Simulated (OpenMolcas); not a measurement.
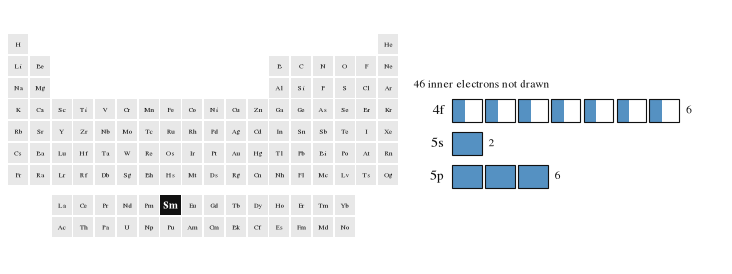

Figure 1. Left, the place of samarium in the periodic table; right, the outer shells of the leading configuration of the lowest level: a box for each of the 2l + 1 orbitals, shaded by the share of the shell that is filled, with the electron count at the right.

Multiconfigurational calculation: Sm²⁺ (part 1 of 2)

System: Sm²⁺, among 6 point charges of −0.5 e at 2.74 Å, trigonal prism (D3h), axial distortion 1.19, whose field is part of the energies.
Method: state-averaged CASSCF, active space 6 electrons in the shell 4f, basis ANO-RCC-VDZP, DKH2 scalar Hamiltonian, spin-orbit coupling by RASSI with atomic mean-field integrals (OpenMolcas).

Input file:
```
&GATEWAY
Coord
1

Sm 0.0 0.0 0.0
Basis=ANO-RCC-VDZP
Group=NoSym
NoMove
AngMom=0.0 0.0 0.0
AMFI
XField
6 Angstrom 0
2.334458 0.000000 1.434540 -0.500000
-1.167229 2.021700 1.434540 -0.500000
-1.167229 -2.021700 1.434540 -0.500000
2.334458 0.000000 -1.434540 -0.500000
-1.167229 2.021700 -1.434540 -0.500000
-1.167229 -2.021700 -1.434540 -0.500000
&SEWARD
&RASSCF
FileOrb=start.orb
Symmetry=1
Spin=7
nActEl=6 0 0
Inactive=27
Ras2=7
CIRoot=7 7 1
SDav=7
CIMx=300
Iter=120 100
PrWF=0.3
OrbListing=Nothing
MaxOrb=0
>>> COPY $Project.JobIph JOB001
&RASSCF
FileOrb=start.orb
Symmetry=1
Spin=5
nActEl=6 0 0
Inactive=27
Ras2=7
CIRoot=140 140 1
SDav=140
CIMx=300
Iter=120 100
PrWF=0.3
OrbListing=Nothing
MaxOrb=0
CIOnly
>>> COPY $Project.JobIph JOB002
&RASSCF
FileOrb=start.orb
Symmetry=1
Spin=3
nActEl=6 0 0
Inactive=27
Ras2=7
CIRoot=162 162 1
SDav=588
CIMx=300
Iter=120 100
PrWF=0.3
OrbListing=Nothing
MaxOrb=0
CIOnly
>>> COPY $Project.JobIph JOB003
&RASSCF
FileOrb=start.orb
Symmetry=1
Spin=1
nActEl=6 0 0
Inactive=27
Ras2=7
CIRoot=162 162 1
SDav=490
CIMx=300
Iter=120 100
PrWF=0.3
OrbListing=Nothing
MaxOrb=0
CIOnly
>>> COPY $Project.JobIph JOB004
&RASSI
NrOfJobIphs=3 7 86 77
1 2 3 4 5 6 7
1 2 3 4 5 6 7 8 9 10 11 12 13 14 15 16 17 18 19 20 21 22 23 24 25 26 27
28 29 30 31 32 33 34 35 36 37 38 39 40 41 42 43 44 45 46 47 48 49 50 51
52 53 54 55 56 57 58 59 60 61 62 63 64 65 66 67 68 69 70 71 72 73 74 75
76 77 78 79 80 81 82 83 84 85 86
1 2 3 4 5 6 7 8 9 10 11 12 13 14 15 16 17 18 19 20 21 22 23 24 25 26 27
28 29 30 31 32 33 34 35 36 37 38 39 40 41 42 43 44 45 46 47 48 49 50 51
52 53 54 55 56 57 58 59 60 61 62 63 64 65 66 67 68 69 70 71 72 73 74 75
76 77
IphNames
JOB001
JOB002
JOB003
EJob
SpinOrbit
DIPRint=1.0
SOCoupling=1000.0
Subsets=2
Property=9
'ANGMOM' 1 'ANGMOM' 2 'ANGMOM' 3 'MLTPL  1' 1 'MLTPL  1' 2 'MLTPL  1' 3
'AMFI' 1 'AMFI' 2 'AMFI' 3
SOProperty=3
'ANGMOM' 1 'ANGMOM' 2 'ANGMOM' 3
```

The file start.orb holds starting orbitals from an earlier step. A driver script formed the levels outside the program, from RASSI's spin-orbit matrix and the active-space energies, averaged over the components of each term or state.

Hardware: 1 thread of Arm Neoverse V2, 240 GiB of memory available, shared host.

Command:
```bash
OMP_NUM_THREADS=1 MOLCAS_MEM=2252 MOLCAS_PROJECT=a pymolcas a.inp > a.log  # once for each step of the input, in one work folder
```

The program's output (extracts):
```
--- SEWARD ---
Basis set label: SM.ANO-RCC...7S6P4D2F1G.

      Electronic valence basis set:
      ------------------
      Associated Effective Charge  62.000000 au
      Associated Actual Charge     62.000000 au
      Nuclear Model: Point charge

      Shell  nPrim  nBasis  Cartesian Spherical Contaminant
         s      25       7        X
         p      22       6        X
         d      15       4                 X
         f      11       2                 X
         g       4       1                 X
                  Relativistic Douglas-Kroll-Hess integrals:
                    - DKH order of Hamiltonian: 2
                    - DKH order of Properties : 0
                  Atomic mean-field integrals
--- RASSCF ---
Wave function specifications:
      -----------------------------

      Number of closed shell electrons          54
      Number of electrons in active shells       6
      Max number of holes in RAS1 space          0
      Max nr of electrons in RAS3 space          0
      Number of inactive orbitals               27
      Number of active orbitals                  7
      Number of secondary orbitals              34
      Spin quantum number                      3.0
      State symmetry                             1
Orbital specifications:
      -----------------------

      Symmetry species                           1
                                                 a
      Frozen orbitals                            0
      Inactive orbitals                         27
      Active orbitals                            7
      RAS1 orbitals                              0
      RAS2 orbitals                              7
      RAS3 orbitals                              0
      Secondary orbitals                        34
      Deleted orbitals                           0
      Number of basis functions                 68
      Number of CSFs                             7
      Number of root(s) required                 7
      Iter CI   SX   CI       RASSCF       Energy    max ROT     max BLB   max BLB  Level Ln srch  Step   QN
          iter iter root      energy       change     param      element    value   shift minimum  type update
 Nr of preliminary CI iterations:   1
      Total energies have been shifted. Add               -10000.00 au
        1   1    8    0  -419.03126191    0.00E+00  -2.35E-02   27  42 1  5.83E-02*  0.66   0.00    SX    NO
        2   1    7    0  -419.03640913   -5.15E-03*  1.28E-02   18  42 1  3.59E-02*  0.56   0.00    SX    NO
        3   1    7    0  -419.03788360   -1.47E-03* -8.41E-03   19  48 1  2.02E-02*  0.62   0.00    SX    NO
        4   1    7    0  -419.03845889   -5.75E-04*  4.91E-03   18  42 1  1.29E-02*  0.58   0.00    SX    NO
        5   1    6    0  -419.03865859   -2.00E-04* -1.90E-03   19  48 1  7.70E-03*  0.61   0.62    QN   YES
        6   1    6    0  -419.03877969   -1.21E-04* -5.64E-04   26  43 1 -7.75E-04*  0.60   1.03    QN   YES
        7   1    5    0  -419.03878168   -1.99E-06* -6.49E-04   26  43 1 -4.16E-04*  0.60   2.15    LS   YES
        8   1    5    0  -419.03878248   -8.00E-07*  2.98E-04   27  42 1 -3.23E-04*  0.60   1.00    QN   YES
        9   1    5    0  -419.03878283   -3.49E-07*  1.34E-04   26  38 1 -9.28E-05   0.60   1.45    LS   YES
       10   1    5    0  -419.03878287   -3.74E-08*  1.13E-04   26  38 1 -1.34E-04*  0.60   1.00    QN   YES
       11   1    4    0  -419.03878292   -4.87E-08*  1.24E-04   25  47 1 -5.99E-05   0.60   2.10    LS   YES
       12   1    4    0  -419.03878294   -1.82E-08*  1.65E-05   25  37 1  2.51E-05   0.60   1.00    QN   YES
       13   1    4    0  -419.03878294   -2.43E-09  -2.51E-05   25  37 1  1.45E-05   0.60   2.50    QN   YES
      Convergence after 13 iterations
       14   1    4    0  -419.03878294   -1.35E-09  -2.51E-05   24  35 1 -3.42E-06   0.60   2.50    QN   YES
      Natural orbitals and occupation numbers for root  1
      sym 1:   1.000000   1.000000   1.000000   1.000000   1.000000   1.000000   0.000000
      Natural orbitals and occupation numbers for root  2
      sym 1:   0.000000   1.000000   1.000000   1.000000   1.000000   1.000000   1.000000
      Natural orbitals and occupation numbers for root  3
      sym 1:   1.000000   1.000000   1.000000   1.000000   1.000000  -0.000000   1.000000
::    RASSCF root number  1 Total energy: -10419.03918933
::    RASSCF root number  2 Total energy: -10419.03915280
::    RASSCF root number  3 Total energy: -10419.03892888
::    RASSCF root number  4 Total energy: -10419.03892888
::    RASSCF root number  5 Total energy: -10419.03847249
::    RASSCF root number  6 Total energy: -10419.03847249
::    RASSCF root number  7 Total energy: -10419.03833570
--- RASSCF ---
Wave function specifications:
      -----------------------------

      Number of closed shell electrons          54
      Number of electrons in active shells       6
      Max number of holes in RAS1 space          0
      Max nr of electrons in RAS3 space          0
      Number of inactive orbitals               27
      Number of active orbitals                  7
      Number of secondary orbitals              34
      Spin quantum number                      2.0
      State symmetry                             1
Orbital specifications:
      -----------------------

      Symmetry species                           1
                                                 a
      Frozen orbitals                            0
      Inactive orbitals                         27
      Active orbitals                            7
      RAS1 orbitals                              0
      RAS2 orbitals                              7
      RAS3 orbitals                              0
      Secondary orbitals                        34
      Deleted orbitals                           0
      Number of basis functions                 68
      Number of CSFs                           140
      Number of root(s) required               140
      Iter CI   SX   CI       RASSCF       Energy    max ROT     max BLB   max BLB  Level Ln srch  Step   QN
          iter iter root      energy       change     param      element    value   shift minimum  type update
 Nr of preliminary CI iterations:   1
        1   1    0    0-10418.83856396    0.00E+00   0.00E+00   31  56 1 -1.79E-02*  0.00   0.00    SX    NO
      Natural orbitals and occupation numbers for root  1
      sym 1:   0.778350   0.881734   0.910137   0.924406   0.909970   0.818431   0.776972
      Natural orbitals and occupation numbers for root  2
      sym 1:   0.778348   0.818431   0.910074   0.924406   0.910032   0.881734   0.776975
      Natural orbitals and occupation numbers for root  3
      sym 1:   0.950589   0.817719   0.815859   0.831804   0.815859   0.817719   0.950450
::    RASSCF root number  1 Total energy: -10418.94017993
::    RASSCF root number  2 Total energy: -10418.94017993
::    RASSCF root number  3 Total energy: -10418.94007278
::    RASSCF root number  4 Total energy: -10418.94004096
::    RASSCF root number  5 Total energy: -10418.94004096
::    RASSCF root number  6 Total energy: -10418.92577252
::    RASSCF root number  7 Total energy: -10418.92575738
::    RASSCF root number  8 Total energy: -10418.92575738
::    RASSCF root number  9 Total energy: -10418.92571756
::    RASSCF root number 10 Total energy: -10418.92571756
::    RASSCF root number 11 Total energy: -10418.92571359
::    RASSCF root number 12 Total energy: -10418.92571359
::    RASSCF root number 13 Total energy: -10418.92565240
::    RASSCF root number 14 Total energy: -10418.92564119
::    RASSCF root number 15 Total energy: -10418.92556729
::    RASSCF root number 16 Total energy: -10418.92556729
::    RASSCF root number 17 Total energy: -10418.92550801
::    RASSCF root number 18 Total energy: -10418.92550801
::    RASSCF root number 19 Total energy: -10418.92549402
::    RASSCF root number 20 Total energy: -10418.92549402
::    RASSCF root number 21 Total energy: -10418.92545808
::    RASSCF root number 22 Total energy: -10418.92545802
::    RASSCF root number 23 Total energy: -10418.92067841
::    RASSCF root number 24 Total energy: -10418.92067841
::    RASSCF root number 25 Total energy: -10418.92062709
::    RASSCF root number 26 Total energy: -10418.92062316
::    RASSCF root number 27 Total energy: -10418.92049996
::    RASSCF root number 28 Total energy: -10418.92049996
::    RASSCF root number 29 Total energy: -10418.92035140
::    RASSCF root number 30 Total energy: -10418.92035140
--- RASSCF ---
Wave function specifications:
      -----------------------------

      Number of closed shell electrons          54
      Number of electrons in active shells       6
      Max number of holes in RAS1 space          0
      Max nr of electrons in RAS3 space          0
      Number of inactive orbitals               27
      Number of active orbitals                  7
      Number of secondary orbitals              34
      Spin quantum number                      1.0
      State symmetry                             1
Orbital specifications:
      -----------------------

      Symmetry species                           1
                                                 a
      Frozen orbitals                            0
      Inactive orbitals                         27
      Active orbitals                            7
      RAS1 orbitals                              0
      RAS2 orbitals                              7
      RAS3 orbitals                              0
      Secondary orbitals                        34
      Deleted orbitals                           0
      Number of basis functions                 68
      Number of CSFs                           588
      Number of root(s) required               162
      Iter CI   SX   CI       RASSCF       Energy    max ROT     max BLB   max BLB  Level Ln srch  Step   QN
          iter iter root      energy       change     param      element    value   shift minimum  type update
 Nr of preliminary CI iterations:   1
        1   1    0    0-10418.83225092    0.00E+00   0.00E+00   31  56 1 -1.92E-02*  0.00   0.00    SX    NO
      Natural orbitals and occupation numbers for root  1
      sym 1:   0.862344   0.853596   0.859583   0.850441   0.859583   0.853596   0.860857
      Natural orbitals and occupation numbers for root  2
      sym 1:   0.850065   0.851526   0.861383   0.862319   0.868277   0.854390   0.852040
      Natural orbitals and occupation numbers for root  3
      sym 1:   0.849969   0.851527   0.868288   0.862320   0.861342   0.854389   0.852165
::    RASSCF root number  1 Total energy: -10418.85665012
::    RASSCF root number  2 Total energy: -10418.85664222
::    RASSCF root number  3 Total energy: -10418.85664222
::    RASSCF root number  4 Total energy: -10418.85158435
::    RASSCF root number  5 Total energy: -10418.85157858
::    RASSCF root number  6 Total energy: -10418.85157858
::    RASSCF root number  7 Total energy: -10418.85156249
::    RASSCF root number  8 Total energy: -10418.85156249
::    RASSCF root number  9 Total energy: -10418.85154391
::    RASSCF root number 10 Total energy: -10418.85153117
::    RASSCF root number 11 Total energy: -10418.85150822
::    RASSCF root number 12 Total energy: -10418.85150822
::    RASSCF root number 13 Total energy: -10418.85147823
::    RASSCF root number 14 Total energy: -10418.85147823
::    RASSCF root number 15 Total energy: -10418.85144697
::    RASSCF root number 16 Total energy: -10418.85144665
::    RASSCF root number 17 Total energy: -10418.85141176
::    RASSCF root number 18 Total energy: -10418.85141176
::    RASSCF root number 19 Total energy: -10418.85136646
::    RASSCF root number 20 Total energy: -10418.85136646
::    RASSCF root number 21 Total energy: -10418.85129786
::    RASSCF root number 22 Total energy: -10418.85129786
::    RASSCF root number 23 Total energy: -10418.85118265
::    RASSCF root number 24 Total energy: -10418.85118265
::    RASSCF root number 25 Total energy: -10418.85098351
::    RASSCF root number 26 Total energy: -10418.85098351
::    RASSCF root number 27 Total energy: -10418.84767016
::    RASSCF root number 28 Total energy: -10418.84765844
::    RASSCF root number 29 Total energy: -10418.84765844
::    RASSCF root number 30 Total energy: -10418.84762598
--- RASSCF ---
Wave function specifications:
      -----------------------------

      Number of closed shell electrons          54
      Number of electrons in active shells       6
      Max number of holes in RAS1 space          0
      Max nr of electrons in RAS3 space          0
      Number of inactive orbitals               27
      Number of active orbitals                  7
      Number of secondary orbitals              34
      Spin quantum number                      0.0
      State symmetry                             1
Orbital specifications:
      -----------------------

      Symmetry species                           1
                                                 a
      Frozen orbitals                            0
      Inactive orbitals                         27
      Active orbitals                            7
      RAS1 orbitals                              0
      RAS2 orbitals                              7
      RAS3 orbitals                              0
      Secondary orbitals                        34
      Deleted orbitals                           0
      Number of basis functions                 68
      Number of CSFs                           490
      Number of root(s) required               162
      Iter CI   SX   CI       RASSCF       Energy    max ROT     max BLB   max BLB  Level Ln srch  Step   QN
          iter iter root      energy       change     param      element    value   shift minimum  type update
 Nr of preliminary CI iterations:   1
        1   1    0    0-10418.78509530    0.00E+00   0.00E+00   31  56 1 -2.34E-02*  0.00   0.00    SX    NO
      Natural orbitals and occupation numbers for root  1
      sym 1:   0.857263   0.854572   0.861644   0.855302   0.861644   0.854572   0.855002
      Natural orbitals and occupation numbers for root  2
      sym 1:   0.934225   0.829425   1.021392   0.751059   1.059984   0.844386   0.559530
      Natural orbitals and occupation numbers for root  3
      sym 1:   0.936923   0.828159   1.061214   0.751277   1.017846   0.845434   0.559147
::    RASSCF root number  1 Total energy: -10418.81890763
::    RASSCF root number  2 Total energy: -10418.81491139
::    RASSCF root number  3 Total energy: -10418.81491139
::    RASSCF root number  4 Total energy: -10418.81491086
::    RASSCF root number  5 Total energy: -10418.81491086
::    RASSCF root number  6 Total energy: -10418.81490651
::    RASSCF root number  7 Total energy: -10418.81489525
::    RASSCF root number  8 Total energy: -10418.81489348
::    RASSCF root number  9 Total energy: -10418.81489257
::    RASSCF root number 10 Total energy: -10418.81488604
::    RASSCF root number 11 Total energy: -10418.81488604
::    RASSCF root number 12 Total energy: -10418.81487767
::    RASSCF root number 13 Total energy: -10418.81487767
::    RASSCF root number 14 Total energy: -10418.81487185
::    RASSCF root number 15 Total energy: -10418.81485036
::    RASSCF root number 16 Total energy: -10418.81485036
::    RASSCF root number 17 Total energy: -10418.81478037
::    RASSCF root number 18 Total energy: -10418.81478037
::    RASSCF root number 19 Total energy: -10418.81468003
::    RASSCF root number 20 Total energy: -10418.81468003
::    RASSCF root number 21 Total energy: -10418.81455431
::    RASSCF root number 22 Total energy: -10418.81455431
::    RASSCF root number 23 Total energy: -10418.81441503
::    RASSCF root number 24 Total energy: -10418.81441503
::    RASSCF root number 25 Total energy: -10418.81428700
::    RASSCF root number 26 Total energy: -10418.81428700
::    RASSCF root number 27 Total energy: -10418.80959100
::    RASSCF root number 28 Total energy: -10418.80957880
::    RASSCF root number 29 Total energy: -10418.80957880
::    RASSCF root number 30 Total energy: -10418.80954494
```

(Continued in part 2.) Outcome of the run: converged.

Cost: the OpenMolcas run behind this took 92 s on one thread of Arm Neoverse V2. The machine was shared, so the time is rough.
